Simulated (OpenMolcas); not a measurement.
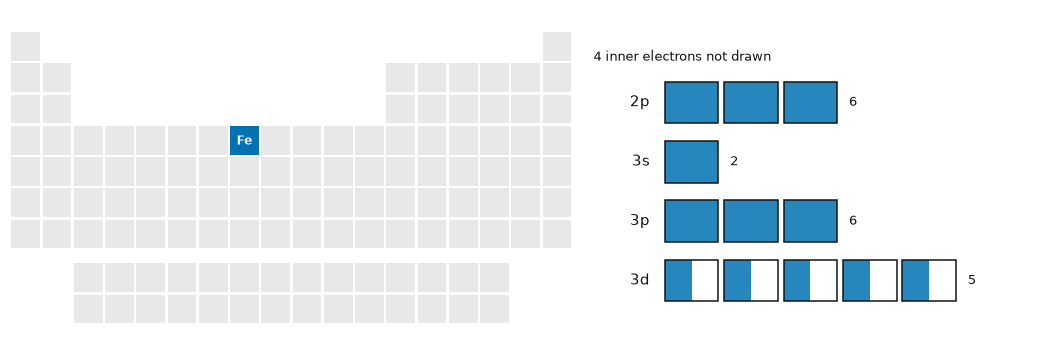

Left, the place of iron in the periodic table; right, the outer shells of the leading configuration of the lowest level: a box for each of the 2l + 1 orbitals, shaded by the share of the shell that is filled, with the electron count at the right.

**Multiconfigurational calculation for Fe³⁺ (part 1 of 2)**

Fe³⁺, among 6 point charges of −2.2 e at 2.06 Å, tetragonal octahedron (D4h), axial distortion 1.08, whose field is part of the energies. Computed at this level: state-averaged CASSCF, active space 5 electrons in the shell 3d, basis ANO-RCC-VDZP, DKH2 scalar Hamiltonian, spin-orbit coupling by RASSI with atomic mean-field integrals (OpenMolcas).

The input:
```
&GATEWAY
Coord
1

Fe 0.0 0.0 0.0
Basis=ANO-RCC-VDZP
Group=XYZ
NoMove
AngMom=0.0 0.0 0.0
AMFI
XField
3 Angstrom 0
2.060000 0.000000 0.000000 -2.200000
0.000000 2.060000 0.000000 -2.200000
0.000000 0.000000 2.224800 -2.200000
&SEWARD
&RASSCF
FileOrb=start.orb
Symmetry=1
Spin=6
nActEl=5 0 0
Inactive=3 6
Ras2=5 0
CIRoot=1 1 1
SDav=1
CIMx=300
Iter=120 100
PrWF=0.3
OrbListing=Nothing
MaxOrb=0
>>> COPY $Project.JobIph JOB001
&RASSCF
FileOrb=start.orb
Symmetry=1
Spin=4
nActEl=5 0 0
Inactive=3 6
Ras2=5 0
CIRoot=24 24 1
SDav=24
CIMx=300
Iter=120 100
PrWF=0.3
OrbListing=Nothing
MaxOrb=0
>>> COPY $Project.JobIph JOB002
&RASSCF
FileOrb=start.orb
Symmetry=1
Spin=2
nActEl=5 0 0
Inactive=3 6
Ras2=5 0
CIRoot=75 75 1
SDav=75
CIMx=300
Iter=120 100
PrWF=0.3
OrbListing=Nothing
MaxOrb=0
>>> COPY $Project.JobIph JOB003
&RASSI
NrOfJobIphs=3 1 24 75
1
1 2 3 4 5 6 7 8 9 10 11 12 13 14 15 16 17 18 19 20 21 22 23 24
1 2 3 4 5 6 7 8 9 10 11 12 13 14 15 16 17 18 19 20 21 22 23 24 25 26 27
28 29 30 31 32 33 34 35 36 37 38 39 40 41 42 43 44 45 46 47 48 49 50 51
52 53 54 55 56 57 58 59 60 61 62 63 64 65 66 67 68 69 70 71 72 73 74 75
IphNames
JOB001
JOB002
JOB003
EJob
SpinOrbit
DIPRint=1.0
SOCoupling=1000.0
Subsets=2
Property=9
'ANGMOM' 1 'ANGMOM' 2 'ANGMOM' 3 'MLTPL  1' 1 'MLTPL  1' 2 'MLTPL  1' 3
'AMFI' 1 'AMFI' 2 'AMFI' 3
SOProperty=3
'ANGMOM' 1 'ANGMOM' 2 'ANGMOM' 3
```

The file start.orb holds starting orbitals from an earlier step. A driver script formed the levels outside the program, from RASSI's spin-orbit matrix and the active-space energies, averaged over the components of each term or state.

Command:
```bash
OMP_NUM_THREADS=1 MOLCAS_MEM=1689 MOLCAS_PROJECT=a pymolcas a.inp > a.log  # once for each step of the input, in one work folder
```

The program's output (extracts):
```
--- SEWARD ---
Basis set label: FE.ANO-RCC...5S4P2D1F.

      Electronic valence basis set:
      ------------------
      Associated Effective Charge  26.000000 au
      Associated Actual Charge     26.000000 au
      Nuclear Model: Point charge

      Shell  nPrim  nBasis  Cartesian Spherical Contaminant
         s      21       5        X
         p      15       4        X
         d      10       2                 X
         f       6       1                 X
                  Relativistic Douglas-Kroll-Hess integrals:
                    - DKH order of Hamiltonian: 2
                    - DKH order of Properties : 0
                  Atomic mean-field integrals
--- RASSCF ---
Wave function specifications:
      -----------------------------

      Number of closed shell electrons          18
      Number of electrons in active shells       5
      Max number of holes in RAS1 space          0
      Max nr of electrons in RAS3 space          0
      Number of inactive orbitals                9
      Number of active orbitals                  5
      Number of secondary orbitals              20
      Spin quantum number                      2.5
      State symmetry                             1
Orbital specifications:
      -----------------------

      Symmetry species                           1   2
                                                ag  au
      Frozen orbitals                            0   0
      Inactive orbitals                          3   6
      Active orbitals                            5   0
      RAS1 orbitals                              0   0
      RAS2 orbitals                              5   0
      RAS3 orbitals                              0   0
      Secondary orbitals                         7  13
      Deleted orbitals                           0   0
      Number of basis functions                 15  19
      Number of CSFs                             1
      Number of root(s) required                 1
      Iter CI   SX   CI       RASSCF       Energy    max ROT     max BLB   max BLB  Level Ln srch  Step   QN
          iter iter root      energy       change     param      element    value   shift minimum  type update
 Nr of preliminary CI iterations:   1
      Total energies have been shifted. Add                -1000.00 au
        1   1    7    1  -279.11797768    0.00E+00   1.86E-01*   8  15 1  3.93E-01*  0.12   0.00    SX    NO
        2   1    7    1  -279.37221830   -2.54E-01* -4.32E-02    6  12 2  2.64E-01*  0.47   0.00    SX    NO
        3   1    6    1  -279.39831410   -2.61E-02* -1.90E-02    4  10 2 -4.99E-02*  0.35   0.00    SX    NO
        4   1    6    1  -279.40074906   -2.43E-03*  6.40E-03    6  12 2  2.78E-02*  0.39   0.00    SX    NO
        5   1    5    1  -279.40111608   -3.67E-04* -1.87E-03    4  10 2 -8.71E-03*  0.38   0.73    QN   YES
        6   1    4    1  -279.40117470   -5.86E-05* -7.77E-05    6  12 2  2.35E-04*  0.38   1.01    QN   YES
        7   1    4    1  -279.40117477   -6.86E-08*  2.22E-05    6  12 2  6.93E-05   0.38   1.28    QN   YES
        8   1    3    1  -279.40117478   -3.89E-09  -1.55E-06    6   9 2 -1.58E-06   0.38   1.01    QN   YES
      Convergence after  8 iterations
        9   1    3    1  -279.40117478   -6.14E-12  -1.55E-06    5  11 2 -5.18E-07   0.38   1.01    QN   YES
      Natural orbitals and occupation numbers for root  1
      sym 1:   1.000000   1.000000   1.000000   1.000000   1.000000
::    RASSCF root number  1 Total energy:  -1279.40117478
--- RASSCF ---
Wave function specifications:
      -----------------------------

      Number of closed shell electrons          18
      Number of electrons in active shells       5
      Max number of holes in RAS1 space          0
      Max nr of electrons in RAS3 space          0
      Number of inactive orbitals                9
      Number of active orbitals                  5
      Number of secondary orbitals              20
      Spin quantum number                      1.5
      State symmetry                             1
Orbital specifications:
      -----------------------

      Symmetry species                           1   2
                                                ag  au
      Frozen orbitals                            0   0
      Inactive orbitals                          3   6
      Active orbitals                            5   0
      RAS1 orbitals                              0   0
      RAS2 orbitals                              5   0
      RAS3 orbitals                              0   0
      Secondary orbitals                         7  13
      Deleted orbitals                           0   0
      Number of basis functions                 15  19
      Number of CSFs                            24
      Number of root(s) required                24
      Iter CI   SX   CI       RASSCF       Energy    max ROT     max BLB   max BLB  Level Ln srch  Step   QN
          iter iter root      energy       change     param      element    value   shift minimum  type update
 Nr of preliminary CI iterations:   1
      Total energies have been shifted. Add                -1000.00 au
        1   1    5    0  -279.18432102    0.00E+00  -1.44E-02    8  15 1 -2.38E-02*  0.37   0.00    SX    NO
        2   1    5    0  -279.18569853   -1.38E-03* -2.20E-03    6  10 2 -2.00E-02*  0.35   0.00    SX    NO
        3   1    5    0  -279.18583030   -1.32E-04* -1.70E-03    4  12 2  3.34E-03*  0.36   0.00    SX    NO
        4   1    5    0  -279.18584699   -1.67E-05*  4.69E-04    5  11 2 -2.35E-03*  0.35   0.00    SX    NO
        5   1    4    0  -279.18584937   -2.37E-06*  1.68E-04    4  12 2  6.96E-04*  0.35   0.73    QN   YES
        6   1    4    0  -279.18584979   -4.25E-07*  1.04E-05    5  11 2 -3.15E-05   0.35   1.01    QN   YES
        7   1    3    0  -279.18584979   -1.54E-09  -4.11E-06    5  11 2 -9.06E-06   0.35   1.28    QN   YES
      Convergence after  7 iterations
        8   1    3    0  -279.18584979   -8.64E-11  -4.11E-06    6   9 1 -3.93E-07   0.35   1.28    QN   YES
      Natural orbitals and occupation numbers for root  1
      sym 1:   1.675299   1.000000   1.000000   1.000000   0.324701
      Natural orbitals and occupation numbers for root  2
      sym 1:   1.559869   1.034255   1.035680   0.435767   0.934429
      Natural orbitals and occupation numbers for root  3
      sym 1:   1.035680   1.559869   0.934429   1.034255   0.435767
::    RASSCF root number  1 Total energy:  -1279.23621074
::    RASSCF root number  2 Total energy:  -1279.23619064
::    RASSCF root number  3 Total energy:  -1279.23619064
::    RASSCF root number  4 Total energy:  -1279.23288142
::    RASSCF root number  5 Total energy:  -1279.23288142
::    RASSCF root number  6 Total energy:  -1279.23183035
::    RASSCF root number  7 Total energy:  -1279.23175306
::    RASSCF root number  8 Total energy:  -1279.23132169
::    RASSCF root number  9 Total energy:  -1279.23041001
::    RASSCF root number 10 Total energy:  -1279.20306460
::    RASSCF root number 11 Total energy:  -1279.20306460
::    RASSCF root number 12 Total energy:  -1279.19893330
::    RASSCF root number 13 Total energy:  -1279.19100225
::    RASSCF root number 14 Total energy:  -1279.19089433
::    RASSCF root number 15 Total energy:  -1279.19036819
::    RASSCF root number 16 Total energy:  -1279.19036819
::    RASSCF root number 17 Total energy:  -1279.18871197
::    RASSCF root number 18 Total energy:  -1279.11805830
::    RASSCF root number 19 Total energy:  -1279.11774130
::    RASSCF root number 20 Total energy:  -1279.11774130
::    RASSCF root number 21 Total energy:  -1279.11616950
::    RASSCF root number 22 Total energy:  -1279.11154010
::    RASSCF root number 23 Total energy:  -1279.11154010
::    RASSCF root number 24 Total energy:  -1279.11152701
--- RASSCF ---
Wave function specifications:
      -----------------------------

      Number of closed shell electrons          18
      Number of electrons in active shells       5
      Max number of holes in RAS1 space          0
      Max nr of electrons in RAS3 space          0
      Number of inactive orbitals                9
      Number of active orbitals                  5
      Number of secondary orbitals              20
      Spin quantum number                      0.5
      State symmetry                             1
Orbital specifications:
      -----------------------

      Symmetry species                           1   2
                                                ag  au
      Frozen orbitals                            0   0
      Inactive orbitals                          3   6
      Active orbitals                            5   0
      RAS1 orbitals                              0   0
      RAS2 orbitals                              5   0
      RAS3 orbitals                              0   0
      Secondary orbitals                         7  13
      Deleted orbitals                           0   0
      Number of basis functions                 15  19
      Number of CSFs                            75
      Number of root(s) required                75
      Iter CI   SX   CI       RASSCF       Energy    max ROT     max BLB   max BLB  Level Ln srch  Step   QN
          iter iter root      energy       change     param      element    value   shift minimum  type update
 Nr of preliminary CI iterations:   1
      Total energies have been shifted. Add                -1000.00 au
        1   1    5    0  -279.05757623    0.00E+00  -6.90E-03    8  15 1 -1.27E-02*  0.35   0.00    SX    NO
        2   1    6    0  -279.05807389   -4.98E-04*  1.19E-03    5  11 2 -1.24E-02*  0.33   0.00    SX    NO
        3   1    5    0  -279.05812430   -5.04E-05* -8.19E-04    4  12 2  2.28E-03*  0.34   0.00    SX    NO
        4   1    5    0  -279.05813115   -6.85E-06* -2.65E-04    6  10 2 -1.55E-03*  0.34   0.00    SX    NO
        5   1    5    0  -279.05813220   -1.05E-06*  8.65E-05    4  12 2  4.92E-04*  0.34   0.72    QN   YES
        6   1    4    0  -279.05813241   -2.04E-07*  6.80E-06    6  10 2 -1.92E-05   0.34   1.01    QN   YES
        7   1    3    0  -279.05813241   -5.98E-10  -3.46E-06    5  11 2 -5.53E-06   0.34   1.33    QN   YES
      Convergence after  7 iterations
        8   1    3    0  -279.05813241   -4.57E-11  -3.46E-06    4  12 2  4.89E-07   0.34   1.33    QN   YES
      Natural orbitals and occupation numbers for root  1
      sym 1:   0.528605   1.451569   0.494085   1.451569   1.074172
      Natural orbitals and occupation numbers for root  2
      sym 1:   1.365061   1.344174   0.673595   1.136744   0.480426
      Natural orbitals and occupation numbers for root  3
      sym 1:   1.365061   1.344174   0.673595   1.136744   0.480426
::    RASSCF root number  1 Total energy:  -1279.16592862
::    RASSCF root number  2 Total energy:  -1279.16478427
::    RASSCF root number  3 Total energy:  -1279.16478427
::    RASSCF root number  4 Total energy:  -1279.16312905
::    RASSCF root number  5 Total energy:  -1279.16222720
::    RASSCF root number  6 Total energy:  -1279.16178462
::    RASSCF root number  7 Total energy:  -1279.16178462
::    RASSCF root number  8 Total energy:  -1279.16159519
::    RASSCF root number  9 Total energy:  -1279.16118030
::    RASSCF root number 10 Total energy:  -1279.16118030
::    RASSCF root number 11 Total energy:  -1279.16079485
::    RASSCF root number 12 Total energy:  -1279.16060298
::    RASSCF root number 13 Total energy:  -1279.15888176
::    RASSCF root number 14 Total energy:  -1279.13808639
::    RASSCF root number 15 Total energy:  -1279.13544831
::    RASSCF root number 16 Total energy:  -1279.13544831
::    RASSCF root number 17 Total energy:  -1279.13019376
::    RASSCF root number 18 Total energy:  -1279.12975608
::    RASSCF root number 19 Total energy:  -1279.12307970
::    RASSCF root number 20 Total energy:  -1279.12307970
::    RASSCF root number 21 Total energy:  -1279.12222696
::    RASSCF root number 22 Total energy:  -1279.11917064
::    RASSCF root number 23 Total energy:  -1279.11887863
::    RASSCF root number 24 Total energy:  -1279.11887863
::    RASSCF root number 25 Total energy:  -1279.11324803
::    RASSCF root number 26 Total energy:  -1279.10830796
::    RASSCF root number 27 Total energy:  -1279.10797743
::    RASSCF root number 28 Total energy:  -1279.10797743
::    RASSCF root number 29 Total energy:  -1279.10589747
::    RASSCF root number 30 Total energy:  -1279.10370758
```

(Continued in part 2.) Outcome of the run: converged.

The OpenMolcas run behind this needed 23 s (wall time) on one thread (processor not recorded).
